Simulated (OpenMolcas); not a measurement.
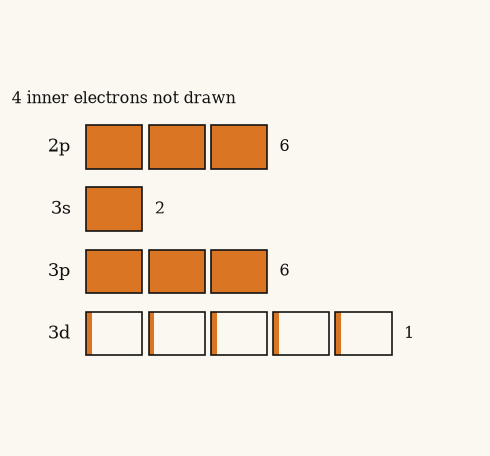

**Figure 1.** The outer shells of the leading configuration of the lowest level: a box for each of the 2l + 1 orbitals, shaded by the share of the shell that is filled, with the electron count at the right.

**Run report: V⁴⁺, multiconfigurational calculation**

System: V⁴⁺, among 4 point charges of −1.5 e at 2.04 Å, tetrahedron (Td), whose field is part of the energies.
Method: state-averaged CASSCF, active space 1 electron in the shell 3d, basis ANO-RCC-VDZP, DKH2 scalar Hamiltonian, spin-orbit coupling by RASSI with atomic mean-field integrals (OpenMolcas).

### Input file
```
&GATEWAY
Coord
1

V 0.0 0.0 0.0
Basis=ANO-RCC-VDZP
Group=NoSym
NoMove
AngMom=0.0 0.0 0.0
AMFI
XField
4 Angstrom 0
1.177795 1.177795 1.177795 -1.500000
1.177795 -1.177795 -1.177795 -1.500000
-1.177795 1.177795 -1.177795 -1.500000
-1.177795 -1.177795 1.177795 -1.500000
&SEWARD
&RASSCF
FileOrb=start.orb
Symmetry=1
Spin=2
nActEl=1 0 0
Inactive=9
Ras2=5
CIRoot=5 5 1
SDav=5
CIMx=300
Iter=120 100
PrWF=0.3
OrbListing=Nothing
MaxOrb=0
>>> COPY $Project.JobIph JOB001
&RASSI
NrOfJobIphs=1 5
1 2 3 4 5
IphNames
JOB001
EJob
SpinOrbit
DIPRint=1.0
SOCoupling=1000.0
Subsets=2
Property=9
'ANGMOM' 1 'ANGMOM' 2 'ANGMOM' 3 'MLTPL  1' 1 'MLTPL  1' 2 'MLTPL  1' 3
'AMFI' 1 'AMFI' 2 'AMFI' 3
SOProperty=3
'ANGMOM' 1 'ANGMOM' 2 'ANGMOM' 3
```

The file start.orb holds starting orbitals from an earlier step. A driver script formed the levels outside the program, from RASSI's spin-orbit matrix and the active-space energies, averaged over the components of each term or state.

Command:
```bash
OMP_NUM_THREADS=1 MOLCAS_MEM=1689 MOLCAS_PROJECT=a pymolcas a.inp > a.log  # once for each step of the input, in one work folder
```

### Output (extracts)
```
--- SEWARD ---
Basis set label: V.ANO-RCC...5S4P2D1F.

      Electronic valence basis set:
      ------------------
      Associated Effective Charge  23.000000 au
      Associated Actual Charge     23.000000 au
      Nuclear Model: Point charge

      Shell  nPrim  nBasis  Cartesian Spherical Contaminant
         s      21       5        X
         p      15       4        X
         d      10       2                 X
         f       6       1                 X
                  Relativistic Douglas-Kroll-Hess integrals:
                    - DKH order of Hamiltonian: 2
                    - DKH order of Properties : 0
                  Atomic mean-field integrals
--- RASSCF ---
Wave function specifications:
      -----------------------------

      Number of closed shell electrons          18
      Number of electrons in active shells       1
      Max number of holes in RAS1 space          0
      Max nr of electrons in RAS3 space          0
      Number of inactive orbitals                9
      Number of active orbitals                  5
      Number of secondary orbitals              20
      Spin quantum number                      0.5
      State symmetry                             1
Orbital specifications:
      -----------------------

      Symmetry species                           1
                                                 a
      Frozen orbitals                            0
      Inactive orbitals                          9
      Active orbitals                            5
      RAS1 orbitals                              0
      RAS2 orbitals                              5
      RAS3 orbitals                              0
      Secondary orbitals                        20
      Deleted orbitals                           0
      Number of basis functions                 34
      Number of CSFs                             5
      Number of root(s) required                 5
      Iter CI   SX   CI       RASSCF       Energy    max ROT     max BLB   max BLB  Level Ln srch  Step   QN
          iter iter root      energy       change     param      element    value   shift minimum  type update
 Nr of preliminary CI iterations:   1
        1   1    7    0  -950.63622463    0.00E+00  -3.39E-01*   7  20 1 -5.28E-01*  0.00   0.00    SX    NO
        2   1    6    0  -950.90800746   -2.72E-01*  5.37E-02    8  21 1  8.31E-02*  0.07   0.00    SX    NO
        3   1    6    0  -950.91204209   -4.03E-03* -2.31E-02    9  22 1 -1.15E-02*  0.04   0.00    SX    NO
        4   1    5    0  -950.91237900   -3.37E-04* -8.55E-03    9  22 1  4.63E-03*  0.05   0.00    SX    NO
        5   1    5    0  -950.91242561   -4.66E-05* -3.05E-03    9  22 1 -1.65E-03*  0.04   0.70    QN   YES
        6   1    5    0  -950.91243690   -1.13E-05* -5.14E-04    8  21 1 -1.25E-04*  0.04   0.98    QN   YES
        7   1    4    0  -950.91243701   -1.14E-07*  1.48E-04    9  22 1  7.88E-05   0.04   0.69    QN   YES
        8   1    4    0  -950.91243705   -3.31E-08* -5.88E-06    7  11 1  2.28E-05   0.04   1.04    QN   YES
        9   1    3    0  -950.91243705   -5.51E-10   2.54E-06    9  10 1  6.87E-06   0.04   1.37    QN   YES
      Convergence after  9 iterations
       10   1    3    0  -950.91243705   -5.32E-11   2.54E-06   12  25 1  1.14E-07   0.04   1.37    QN   YES
      Natural orbitals and occupation numbers for root  1
      sym 1:   0.000000   0.000000   0.000000   0.000000   1.000000
      Natural orbitals and occupation numbers for root  2
      sym 1:   0.000000  -0.000000   1.000000   0.000000   0.000000
      Natural orbitals and occupation numbers for root  3
      sym 1:   1.000000   0.000000   0.000000   0.000000   0.000000
::    RASSCF root number  1 Total energy:   -950.91565494
::    RASSCF root number  2 Total energy:   -950.91565494
::    RASSCF root number  3 Total energy:   -950.91029179
::    RASSCF root number  4 Total energy:   -950.91029179
::    RASSCF root number  5 Total energy:   -950.91029179
--- RASSI ---
SPIN-FREE ENERGIES:
  (Shifted by EMIN (a.u.) =       -950.9156549418)

 SF State       Relative EMIN(au)   Rel lowest level(eV)    D:o, cm**(-1)      L_eff

     1             0.0000000000        0.0000000000              0.0000         2.0
     2             0.0000000000        0.0000000000              0.0000         2.0
     3             0.0053631553        0.1459388908           1177.0765         2.0
     4             0.0053631553        0.1459388908           1177.0765         2.0
     5             0.0053631553        0.1459388908           1177.0765         2.0
     Dipole printing threshold changed to   1.00000000E+00

++ Dipole transition strengths (spin-free states):
   -----------------------------------------------
     for osc. strength at least  1.00000000E+00

  ( Max oscillator strength is only    6.5170133035680004E-009 )
--
Eigenvalues of complex Hamiltonian:
   -----------------------------------
  (Shifted by EMIN (a.u.) =       -950.9156549418)

 SO State       Relative EMIN(au)   Rel lowest level(eV)    D:o, cm**(-1)     J-value

     1            -0.0003387115        0.0000000000              0.0000         1.1
     2            -0.0003387115        0.0000000000              0.0000         1.8
     3            -0.0003387115        0.0000000000              0.0000         1.2
     4            -0.0003387115        0.0000000000              0.0000         1.7
     5             0.0051629594        0.1497080910           1207.4772         1.9
     6             0.0051629594        0.1497080910           1207.4772         1.9
     7             0.0051629594        0.1497080910           1207.4772         1.5
     8             0.0051629594        0.1497080910           1207.4772         1.5
     9             0.0064409702        0.1844845384           1487.9682         2.0
    10             0.0064409702        0.1844845384           1487.9682         2.0
Weights of the five most important spin-orbit-free states for each spin-orbit state.

 SO State  Total energy (au)           Spin-free states, spin, and weights
 -------------------------------------------------------------------------------------------------------
    1        -0.000339       2 0.5  0.5838    1 0.5  0.3546    3 0.5  0.0343    5 0.5  0.0172    4 0.5  0.0100
    2        -0.000339       2 0.5  0.5285    1 0.5  0.4099    5 0.5  0.0311    4 0.5  0.0245    3 0.5  0.0059
    3        -0.000339       2 0.5  0.5299    1 0.5  0.4086    3 0.5  0.0377    4 0.5  0.0130    5 0.5  0.0108
    4        -0.000339       1 0.5  0.7038    2 0.5  0.2346    4 0.5  0.0345    5 0.5  0.0229    3 0.5  0.0041
    5         0.005163       5 0.5  0.6245    4 0.5  0.1584    3 0.5  0.1555    2 0.5  0.0544    1 0.5  0.0071
    6         0.005163       5 0.5  0.6245    4 0.5  0.1585    3 0.5  0.1554    2 0.5  0.0544    1 0.5  0.0071
    7         0.005163       3 0.5  0.4702    4 0.5  0.4671    1 0.5  0.0544    2 0.5  0.0071    5 0.5  0.0011
    8         0.005163       3 0.5  0.4701    4 0.5  0.4672    1 0.5  0.0544    2 0.5  0.0071    5 0.5  0.0011
    9         0.006441       3 0.5  0.3333    4 0.5  0.3333    5 0.5  0.3333    2 0.5  0.0000    1 0.5  0.0000
   10         0.006441       3 0.5  0.3333    4 0.5  0.3333    5 0.5  0.3333    2 0.5  0.0000    1 0.5  0.0000
 -------------------------------------------------------------------------------------------------------
```

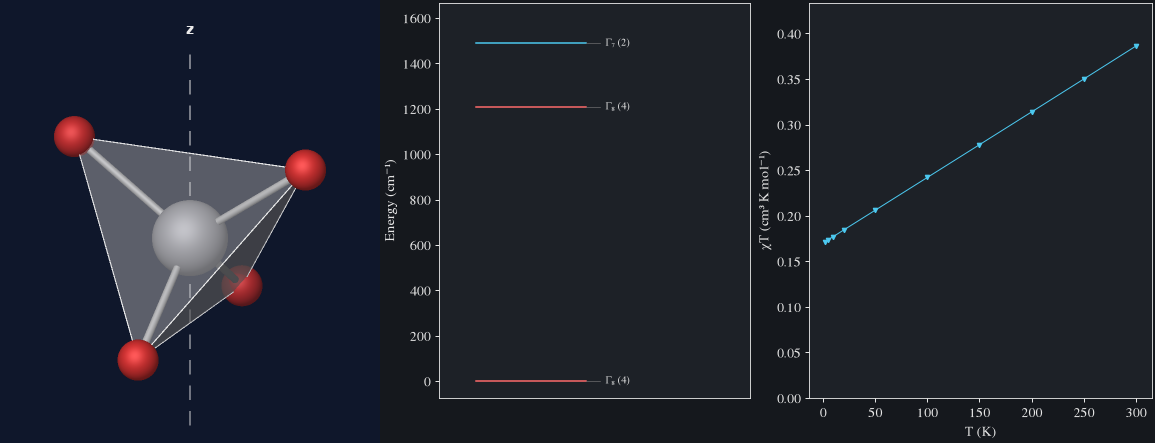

**Figure 2.** V⁴⁺ (3d) among 4 point charges of −1.5 e at 2.04 Å, arranged as: tetrahedron (Td), with its levels and susceptibility. Labels give the representation in O, Td, D4 or D3 as the site allows (double group for half-integer spin) where it could be assigned and, in brackets, the degeneracy; spin-free states, where drawn, share the zero of the spin-orbit levels. Powder susceptibility by Van Vleck's formula. The ground level is Γ₈, 4-fold degenerate, 100 % from states of spin multiplicity 2. The next level lies at 1,210 cm⁻¹ (Γ₈). χT is 0.171 cm³ K mol⁻¹ at 2 K and 0.386 at 300 K, an effective moment of 1.76 μB.

### Summary

```
                                 quantity                                                                 value
                                  outcome                                                             converged
      energy of the lowest spin-free term                                                    −950.91565 hartree
    energy of the lowest spin-orbit level                                                    −950.91599 hartree
largest spread among components of a term                                                              0.0 cm⁻¹
                                 hardware  1 thread of Arm Neoverse V2, 24 GiB of memory available, shared host
                                wall time                                                                 1.4 s
```

### Notes

Limits: point charges lack covalency, field too small at true ligand charges.
